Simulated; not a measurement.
**Band gap of TiO2 (C2/c) from density functionals to GW**

Aim: the gap of TiO2 (C2/c) at several levels of theory on one structure, with the time that each takes.

Main program and level: unnamed code; density functionals, hybrids and G0W0, plane waves, PAW.

## (1) Starting point

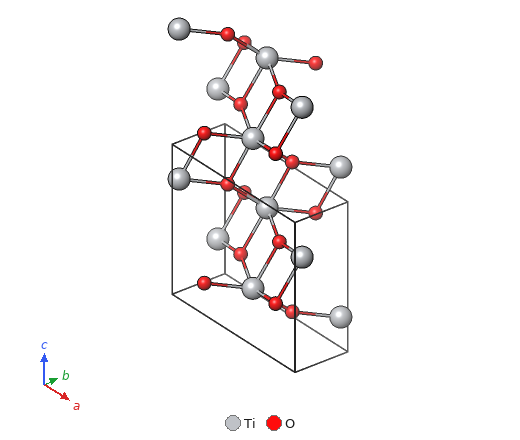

The cell as given, slightly off an axis (titanium light grey, oxygen red). 1×1×2 cells are drawn. This picture shows the conventional cell, with its axes. Some periodic images of atoms are drawn too.

The cell and positions are those that the Materials Project relaxed with its own functionals (PBE, PBE+U or r2SCAN), kept fixed. This is not the form that TiO2 usually takes at ambient conditions.

## (2) LDA on the 6×6×6 mesh

The cheap functional maps the bands first; the places of the edges decide which points the dearer methods must see.

This step: DFT, LDA, plane waves, PAW; PAW set soft_1.

The input, input.yaml:

```yaml
crystal:
  lattice:
    - [2.706034, -2.706655, 0.0]
    - [2.706034, 2.706655, 0.0]
    - [-2.633531, 0.0, 4.796637]
  atoms:
    - { symbol: Ti, position: [0.13411, 0.86589, 0.25] }
    - { symbol: Ti, position: [0.86589, 0.13411, 0.75] }
    - { symbol: O, position: [0.331221, 0.088755, 0.667149] }
    - { symbol: O, position: [0.668779, 0.911245, 0.332851] }
    - { symbol: O, position: [0.911245, 0.668779, 0.832851] }
    - { symbol: O, position: [0.088755, 0.331221, 0.167149] }
kpoints:
  mp_grid: { grid: [6, 6, 6] }
  band_path:
    path:
      - [[0.0, 0.0, 0.0], [0.0, 0.0, 0.5], [-0.42056841, 0.42056841, 0.5]]
      - [[-0.57943159, -0.42056841, 0.5], [-0.5, -0.5, 0.5], [0.0, 0.0, 0.0], [-0.5, 0.5, 0.0]]
      - [[-0.5, 0.0, 0.5], [0.0, 0.0, 0.0], [-0.5, 0.0, 0.0]]
    npoints: 10
hamiltonian:
  xc: lda
  pseudopotentials: { kind: paw, paw: { folder: soft_1 }, xc_functional: pbe }
scf:
  occupations: { method: fermi_dirac, width: 0.02 }
  n_extra_bands: 6
output:
  eigenvalues: true
  write_density: true
  write_potential: true
  elf: true
  volumetric_format: npy
```

Started as:

```bash
$ dft run input.yaml --threads 3 --pin off --max-ram 92160MiB --backend cuda --events-out ev --progress --plain --runs-dir out --devices 1 --max-vram 13GiB
```

Numbers of over 12 decimals in the logs are rounded to 6 here.

The program printed:

```text
scf.n_extra_bands = 6 over 24 filled bands (N_el = 48.0): the run solves 30 bands
GPUs: using 1 of 1 available (devices: 1).
Engine: dft, x86_64-unknown-linux-gnu
Pseudopotentials: kind: paw
Pseudopotential: Ti, paw, valence charge 12, recommended cutoff 420 eV (normal), soft_1/Ti.paw
Pseudopotential: O, paw, valence charge 6, recommended cutoff 420 eV (normal), soft_1/O.paw
Functional definition: SPW92
  exchange = slater_x
  correlation = pw_c
device memory: the entry about to start is reckoned to put 2.9 GiB on a device that reports 67.5 GiB free (of which the cap on the GPU budget leaves the run 13.0 GiB)
GPU FFT provider: cuFFT
GPU libraries: cuBLAS 13.8.2, cuFFT 12.4.0, cuSOLVER 12.3.4
Crystal: 6 atoms, lattice volume = 70.264 Å³
Basis set: ecut = 420 eV, 1363 PW (Γ)
Bands: 30, of which v1, the nominal top of the filled ones, is band 24 counted from 1 (23 counted from 0)
Symmetry: 4 space group operations
Space group: C2/c (ITA 15), of the structure as read, at distance tolerance 4.1e-5 Å
k-points: 68 of 216
Non-local potential: Ti, projectors of the file, l = 0: 3, l = 1: 2, l = 2: 3, l = 3: 1
Non-local potential: O, projectors of the file, l = 0: 2, l = 1: 2, l = 2: 1
PAW form: soft (Blöchl's): semilocal exchange-correlation on the pseudo side does not see the compensation charge
PAW frozen core: Ti, regenerated for the run's functional, and the local potential with it (the file was generated under x = pbe(κ = 0.804, μ = 0.219515), c = pbe(β = 0.066725))
PAW frozen core: O, regenerated for the run's functional, and the local potential with it (the file was generated under x = pbe(κ = 0.804, μ = 0.219515), c = pbe(β = 0.066725))
PAW one-centre angular grid: Ti, 590 points (default); XC on 64 Gauss nodes
PAW one-centre angular grid: O, 110 points (default); XC on 64 Gauss nodes
Initial density: superposition of atomic densities (chi_scale 0.1, normalization cell, long waves kept (reshape's long-wave potential 0.00 eV rms))
Initial wavefunctions: pseudopotential atomic-orbital guess
GPU buffer pool allocated for 29160 grid points (all kernels)
GPU transforms: local potential and band sums: pruned to the plane-wave sphere, on 25×25×40
Functional: x = slater, c = lda
SCF iter   1: F=—  HF=-7130.694526 eV  |F-HF|=—  |Δ(HF+E_count)|=         —  Δρ=4.87e-2  dr2=1.80e0  ethr=3.10e-3  ⟨swp⟩=6.0  Hψ=7366  notcnv=0
preconditioner: auto → Resta (q_TF=auto, 2.560 Å⁻¹)  ε∞=8.1  [insulator: Δε(μ)=2.011 eV  Ē_g=9.406 eV  σ=0.020 eV  W_gap=1.00  n_scr=18 (ndim 8)  ℏωp=25.1 eV  f_vac=0.000  D(μ)=0.00/eV (n_scr^D=0)  ε∞_Penn≈8.1]
SCF iter   2: F=—  HF=-7130.480360 eV  |F-HF|=—  |Δ(HF+E_count)|=   2.14e-1  Δρ=2.90e-2  dr2=6.70e-1  ethr=3.10e-3  ⟨swp⟩=2.0  Hψ=2793  notcnv=0  defer=117
SCF iter   3: F=—  HF=-7130.308653 eV  |F-HF|=—  |Δ(HF+E_count)|=   1.72e-1  Δρ=5.30e-3  dr2=3.84e-2  ethr=1.40e-3  ⟨swp⟩=2.0  Hψ=3069  notcnv=0  defer=136
SCF iter   4: F=—  HF=-7130.301790 eV  |F-HF|=—  |Δ(HF+E_count)|=   6.86e-3  Δρ=2.28e-3  dr2=4.59e-3  ethr=8.00e-5  ⟨swp⟩=2.0  Hψ=3112  notcnv=0  defer=136
SCF iter   5: F=—  HF=-7130.302465 eV  |F-HF|=—  |Δ(HF+E_count)|=   6.75e-4  Δρ=5.61e-4  dr2=1.60e-4  ethr=9.55e-6  ⟨swp⟩=2.0  Hψ=2742  notcnv=0  defer=136
SCF iter   6: F=—  HF=-7130.302324 eV  |F-HF|=—  |Δ(HF+E_count)|=   1.41e-4  Δρ=1.18e-4  dr2=9.62e-6  ethr=3.33e-7  ⟨swp⟩=2.0  Hψ=3223  notcnv=0  defer=136
SCF iter   7: F=—  HF=-7130.302444 eV  |F-HF|=—  |Δ(HF+E_count)|=   1.20e-4  Δρ=2.40e-5  dr2=4.04e-7  ethr=2.01e-8  ⟨swp⟩=2.1  Hψ=2659  notcnv=0  defer=136
SCF iter   8: F=-7130.302444 eV  HF=-7130.302444 eV  |F-HF|=1.27e-8  |Δ(HF+E_count)|=   2.77e-7  Δρ=4.89e-6  dr2=1.85e-8  ethr=2.08e-10  ⟨swp⟩=7.2  Hψ=5715  notcnv=0
SCF 1 converged in 8 iterations: F = -7130.302444 eV  dr2 = 1.85e-8
[...]
device memory: the entry about to start is reckoned to put 2.4 GiB on a device that reports 58.9 GiB free (of which the cap on the GPU budget leaves the run 13.0 GiB)
NSCF: frozen V_eff on 73 k-points, pencils in batches of 32, up to order 132
SCF converged after 8 iterations
Free energy (F): -7130.302444 eV
Harris-Foulkes:  -7130.302444 eV  (|F-HF|=1.27e-8)
Internal energy: -7130.302444 eV  (E = F + TS)
E sigma→0 (E₀):  -7130.302444 eV
Fermi energy:    7.462344 eV
--- Per-component energies (eV) ---
  E_band       = -488.111475
  E_kinetic    = 1221.610289
  E_local      = -3724.515024  (includes V_loc(G=0)·N_el)
  E_nonlocal   = 338.667803
  E_hartree    = 1422.301562
  E_xc         = -511.151149
  E_vxc        = -651.217813  (∫ρ·V_xc dr)
  E_paw        = -2588.184861  (= ΣΔE_a)
  E_vpaw       = -517.260536  (= ΣTr[D̂ρ^β])
  E_aug_tail   = 0.003011  (compensation charges beyond the density's cutoff)
  E_ewald      = -3290.073663
  E_core_change = 1.039587  (= ΣΔE_core)
  E_smearing   = -0.000000  (= −TS)
  E_closure    = -0.000000  (closes the sum)
  Σ components = -7130.302444   (vs F -7130.302444, Δ=0.00e0)
--- Band table (eV; the first three rows and the last of 68) ---
  k-point 0: bands = [... 20 lower, 5.6972, 5.7496, 6.0235, 6.0293, 8.4414, 9.1773, 10.2169, 10.2252, ... 2 higher]
  k-point 1: bands = [... 20 lower, 5.5267, 5.5657, 6.1566, 6.1599, 8.4873, 9.1244, 10.1243, 10.1369, ... 2 higher]
  k-point 2: bands = [... 20 lower, 5.3049, 5.3143, 6.2934, 6.2952, 8.6152, 8.9826, 10.0583, 10.0675, ... 2 higher]
  k-point 67: bands = [... 20 lower, 4.4238, 4.4238, 6.4438, 6.4438, 9.6538, 9.6538, 10.1227, 10.1227, ... 2 higher]
```

It took 14 s on 1 × NVIDIA H100 80GB HBM3 (shared by 6 runs) with 3 threads of AMD EPYC 7R13 (Zen 3), shared host; peak memory 0.94 GiB; 11 s of CPU time.

In the SCF lines HF is the Harris–Foulkes energy and dr2 the Hartree energy of the density residual, in eV; the loop may stop once dr2 is under the threshold and the program's other checks hold. Hψ counts applications of the Hamiltonian.

Numbers from this step:

```
filled bands         : 24
gap                  : 1.938 eV
valence top at       : k = (-0.450, 0.450, 0.000)
conduction bottom at : Γ
least direct gap     : 2.305 eV
```

The gap is indirect, with the least direct gap 0.37 eV higher.

## (3) r2SCAN on the 6×6×6 mesh

The meta-GGA depends on the orbitals through the kinetic-energy density, which usually opens the gap somewhat.

This step: DFT, r2SCAN, plane waves, PAW; PAW set soft_1.

The input, input.yaml:

```yaml
crystal:
  lattice:
    - [2.706034, -2.706655, 0.0]
    - [2.706034, 2.706655, 0.0]
    - [-2.633531, 0.0, 4.796637]
  atoms:
    - { symbol: Ti, position: [0.13411, 0.86589, 0.25] }
    - { symbol: Ti, position: [0.86589, 0.13411, 0.75] }
    - { symbol: O, position: [0.331221, 0.088755, 0.667149] }
    - { symbol: O, position: [0.668779, 0.911245, 0.332851] }
    - { symbol: O, position: [0.911245, 0.668779, 0.832851] }
    - { symbol: O, position: [0.088755, 0.331221, 0.167149] }
kpoints:
  mp_grid: { grid: [6, 6, 6] }
  band_path:
    path:
      - [0.0, 0.0, 0.0]
      - [0.0, 0.0, 0.5]
      - [-0.42056841, 0.42056841, 0.5]
      - [-0.57943159, -0.42056841, 0.5]
      - [-0.5, -0.5, 0.5]
      - [-0.5, 0.5, 0.0]
      - [-0.5, 0.0, 0.5]
      - [-0.5, 0.0, 0.0]
      - [-0.45, 0.45, 0.0]
      - [0.0, 0.0, 0.25]
    npoints: 1
hamiltonian:
  xc: r2scan
  pseudopotentials: { kind: paw, paw: { folder: soft_1 } }
scf:
  occupations: { method: fixed }
  n_extra_bands: 6
output:
  eigenvalues: true
```

The program printed:

```text
[...]
GPUs: using 1 of 1 available (devices: 1).
[...]
GPU FFT provider: cuFFT
GPU libraries: cuBLAS 13.8.2, cuFFT 12.4.0, cuSOLVER 12.3.4
Crystal: 6 atoms, lattice volume = 70.264 Å³
Basis set: ecut = 500 eV, 1741 PW (Γ), exchange–correlation on 120×120×160 points (64 copies of the dense FFT grid, shifted against one another)
Bands: 30, of which v1, the nominal top of the filled ones, is band 24 counted from 1 (23 counted from 0)
Symmetry: 4 space group operations
[...]
k-points: 68 of 216
[...]
GPU buffer pool allocated for 36000 grid points (all kernels)
GPU transforms: local potential: pruned to the plane-wave sphere, on 27×27×40; band sums: pruned to the plane-wave sphere, on 30×30×40
[...]
SCF iter   1: F=—  HF=-7292.674571 eV  |F-HF|=—  |Δ(HF+E_count)|=         —  Δρ=7.37e-2  dr2=4.08e0  dr2_τ=6.66e-1  ethr=3.10e-3  ⟨swp⟩=4.1  Hψ=6793  notcnv=0  defer=147
[...]
SCF iter   9: F=-7292.610685 eV  HF=-7292.610685 eV  |F-HF|=2.48e-9  |Δ(HF+E_count)|=   6.12e-8  Δρ=2.02e-6  dr2=3.12e-9  dr2_τ=1.03e-10  ethr=2.08e-10  ⟨swp⟩=7.5  Hψ=5919  notcnv=0
SCF 1 converged in 9 iterations: F = -7292.610685 eV  dr2 = 3.12e-9
[...]
NSCF: frozen V_eff on 10 k-points
SCF converged after 9 iterations
Free energy (F): -7292.610685 eV
[...]
Internal energy: -7292.610685 eV  (E = F + TS)
E sigma→0 (E₀):  -7292.610685 eV
Fermi energy:    6.483588 eV
[...]
--- Band table (eV; the first three rows and the last of 68) ---
  k-point 0: bands = [... 20 lower, 5.7109, 5.7377, 6.0292, 6.0340, 8.9290, 9.6343, 10.6805, 10.6913, ... 2 higher]
  k-point 1: bands = [... 20 lower, 5.5358, 5.5582, 6.1630, 6.1659, 8.9733, 9.5838, 10.5832, 10.5965, ... 2 higher]
  k-point 2: bands = [... 20 lower, 5.3047, 5.3117, 6.3000, 6.3015, 9.0963, 9.4484, 10.5187, 10.5279, ... 2 higher]
  k-point 67: bands = [... 20 lower, 4.4550, 4.4550, 6.4610, 6.4610, 10.0988, 10.0988, 10.5391, 10.5391, ... 2 higher]
```

Wall time 8.8 s (1 × NVIDIA H100 80GB HBM3 (shared by 6 runs) with 3 threads); peak memory 0.97 GiB.

This step gave:

```yaml
gap: 2.410 eV
valence_top_at: k = (-0.450, 0.450, 0.000)
conduction_bottom_at: Γ
least_direct_gap: 2.782 eV
```

The gap stands +0.47 eV against LDA.

## (4) HSE06 on the 4×4×4 mesh

HSE06 mixes in a quarter of exact exchange at short range. Exchange couples all pairs of k points, which makes a full band path dear, so levels are read on the mesh and at chosen points.

This step: DFT, HSE06, plane waves, PAW; PAW set soft_1.

input.yaml: that of step 3 with these lines changed.

```diff
@@ -13,3 +13,3 @@
 kpoints:
-  mp_grid: { grid: [6, 6, 6] }
+  mp_grid: { grid: [4, 4, 4] }
   band_path:
@@ -28,3 +28,3 @@
 hamiltonian:
-  xc: r2scan
+  xc: hse06
   pseudopotentials: { kind: paw, paw: { folder: soft_1 } }
@@ -35 +35,5 @@
   eigenvalues: true
+  write_density: true
+  write_potential: true
+  elf: true
+  volumetric_format: npy
```

The program printed:

```text
[...]
GPUs: using 1 of 1 available (devices: 1).
[...]
davidson cushion auto → on  (no smearing: the cushion is to keep the highest requested band from converging to the state above it; pin scf.eigensolver.cushion to override)
[...]
GPU FFT provider: cuFFT
GPU libraries: cuBLAS 13.8.2, cuFFT 12.4.0, cuSOLVER 12.3.4
Crystal: 6 atoms, lattice volume = 70.264 Å³
Basis set: ecut = 420 eV, 1363 PW (Γ)
[...]
Fermi energy:    5.854067 eV
[...]
--- Band table (eV; the first three rows and the last of 24) ---
  k-point 0: bands = [... 20 lower, 5.0598, 5.0821, 5.3904, 5.3958, 9.3981, 10.2239, 11.3285, 11.3394, ... 2 higher]
  k-point 1: bands = [... 20 lower, 4.7193, 4.7334, 5.6176, 5.6201, 9.5116, 10.0948, 11.2397, 11.2529, ... 2 higher]
  k-point 2: bands = [... 20 lower, 4.4770, 4.4770, 5.7265, 5.7265, 9.7955, 9.7955, 11.2180, 11.2180, ... 2 higher]
  k-point 23: bands = [... 20 lower, 3.7014, 3.7014, 5.8272, 5.8272, 10.7331, 10.7331, 11.1996, 11.1996, ... 2 higher]
[key lines of the parts left out:]
Free energy (F): -7275.920178 eV
```

The job ended after 25 s (1 × NVIDIA H100 80GB HBM3 (shared by 6 runs) with 3 threads; peak memory 1.3 GiB; 31 s of CPU time).

Numbers from this step:

- gap: 3.507 eV
- valence top at: k = (-0.450, 0.450, 0.000)
- conduction bottom at: Γ
- least direct gap: 3.892 eV

The gap stands +1.57 eV against LDA.

## (5) PBE0 on the 4×4×4 mesh

PBE0 differs from HSE06 by long-range exchange, so the pair shows what that tail is worth.

This step: DFT, PBE0, plane waves, PAW; PAW set soft_1.

input.yaml: that of step 4 with these lines changed.

```diff
@@ -28,3 +28,3 @@
 hamiltonian:
-  xc: hse06
+  xc: pbe0
   pseudopotentials: { kind: paw, paw: { folder: soft_1 } }
@@ -35,5 +35 @@
   eigenvalues: true
-  write_density: true
-  write_potential: true
-  elf: true
-  volumetric_format: npy
```

The program printed:

```text
[...]
GPUs: using 1 of 1 available (devices: 1).
[...]
GPU FFT provider: cuFFT
GPU libraries: cuBLAS 13.8.2, cuFFT 12.4.0, cuSOLVER 12.3.4
Crystal: 6 atoms, lattice volume = 70.264 Å³
Basis set: ecut = 420 eV, 1363 PW (Γ)
Bands: 30, of which v1, the nominal top of the filled ones, is band 24 counted from 1 (23 counted from 0)
Symmetry: 4 space group operations
[...]
k-points: 24 of 64
[...]
Fermi energy:    5.459162 eV
[...]
--- Band table (eV; the first three rows and the last of 24) ---
  k-point 0: bands = [... 20 lower, 4.6692, 4.6911, 5.0025, 5.0081, 9.7495, 10.5941, 11.7082, 11.7191, ... 2 higher]
  k-point 1: bands = [... 20 lower, 4.3242, 4.3374, 5.2314, 5.2341, 9.8661, 10.4624, 11.6188, 11.6321, ... 2 higher]
  k-point 2: bands = [... 20 lower, 4.0785, 4.0785, 5.3404, 5.3404, 10.1568, 10.1568, 11.5973, 11.5973, ... 2 higher]
  k-point 23: bands = [... 20 lower, 3.2915, 3.2915, 5.4326, 5.4326, 11.1076, 11.1076, 11.5837, 11.5837, ... 2 higher]
[key lines of the parts left out:]
Free energy (F): -7276.739070 eV
```

Elapsed: 31 s, on 1 × NVIDIA H100 80GB HBM3 (shared by 6 runs) with 3 threads; peak memory 1.3 GiB; 30 s of CPU time.

This step gave:

```
gap                  : 4.252 eV
valence top at       : k = (-0.450, 0.450, 0.000)
conduction bottom at : Γ
least direct gap     : 4.632 eV
```

The gap stands +2.31 eV against LDA.

## (6) G0W0@LDA, 6×6×4 mesh, 556 empty bands, screening to 230 eV, PAW set soft_1 files

G0W0 replaces the xc potential by the self-energy, built once from these orbitals. Only a window of levels is corrected, while the sums run over the empty bands that the input names. This step takes PAW set soft_1 files.

This step: G0W0 on LDA, plane waves, PAW; PAW set soft_1.

The input, input.yaml:

```yaml
crystal:
  lattice:
    - [2.706034, -2.706655, 0.0]
    - [2.706034, 2.706655, 0.0]
    - [-2.633531, 0.0, 4.796637]
  atoms:
    - { symbol: Ti, position: [0.13411, 0.86589, 0.25] }
    - { symbol: Ti, position: [0.86589, 0.13411, 0.75] }
    - { symbol: O, position: [0.331221, 0.088755, 0.667149] }
    - { symbol: O, position: [0.668779, 0.911245, 0.332851] }
    - { symbol: O, position: [0.911245, 0.668779, 0.832851] }
    - { symbol: O, position: [0.088755, 0.331221, 0.167149] }
kpoints:
  mp_grid: { grid: [6, 6, 4] }
hamiltonian:
  xc: lda
  pseudopotentials: { kind: paw, paw: { folder: soft_1 }, xc_functional: pbe }
scf:
  occupations: { method: fixed }
gw:
  n_empty_bands: 556
  ecut_chi: 230.0
  qp_bands: [v2, c2]
  qp_kpoints: band_edges
  screening: { model: contour_deformation }
```

The program printed:

```text
GPUs: using 1 of 1 available (devices: 1).
[...]
GPU FFT provider: cuFFT
GPU libraries: cuBLAS 13.8.2, cuFFT 12.4.0, cuSOLVER 12.3.4
Crystal: 6 atoms, lattice volume = 70.264 Å³
Basis set: ecut = 420 eV, 1363 PW (Γ)
Bands: 30, of which v1, the nominal top of the filled ones, is band 24 counted from 1 (23 counted from 0)
Symmetry: 4 space group operations
[...]
k-points: 47 of 144
[...]
1    26      9.0623   -13.3724    -7.5244   -22.2247  0.7045    10.4372    10.3903  root
[...]
46    23      6.4438   -25.5831     4.2848   -20.9744  0.6969     6.1176     6.1199  root
    46    24      6.4438   -25.5831     4.2848   -20.9744  0.6969     6.1176     6.1199  root
    46    25      9.6538   -13.8657    -7.8011   -22.9924  0.6929    11.0324    10.9794  root
    46    26      9.6538   -13.8657    -7.8011   -22.9924  0.6929    11.0324    10.9794  root
[key lines of the parts left out:]
SCF converged after 9 iterations
Free energy (F): -7130.302438 eV
Fermi energy:    6.464625 eV
```

The job ended after 6.3 min (1 × NVIDIA H100 80GB HBM3 (shared by 6 runs) with 3 threads; peak memory 3.8 GiB; 12 min of CPU time).

Numbers from this step:

- bands summed: 580
- RPA ε∞ on this mesh (eigenvalues): 6.129, 6.830, 7.025
- plane waves in the screening matrix: 563
- G0W0 gap on the mesh: 3.574 eV
- k of the valence top: -0.5, -0.5, 0
- k of the conduction bottom: 0, 0, 0
- starting gap on the mesh: 1.977 eV
- least direct G0W0 gap on the computed points: 3.926 eV

The gap on the mesh goes from 1.98 eV to 3.57 eV, a correction of +1.60 eV. Between the two edge states, bare exchange in place of the xc potential would open the gap by 12.67 eV, and correlation takes back 11.08 eV. The start differs from the 1.94 eV found before because this mesh misses an edge.

(Part 1 of 2 ends here.)

[Paths, hosts, dates, memory and timing lines, banners, echoed tables and standing remarks are left out of the program output.]

[Logs are printed without paths, hosts, clocks, repeated set-up lines and the standing remarks that a program may print on its own settings, such as how far it seeks lower states.]

[Runs of the session that timed out or met a known fault of the program may be left out.]

[Cells called generated may have been cut or substituted from an entry of the Crystallography Open Database or the Materials Project.]

[Hosts, paths, dates, database ids (printed as entryN), source tags and the programs' standing remarks are cut or masked in the printed files.]
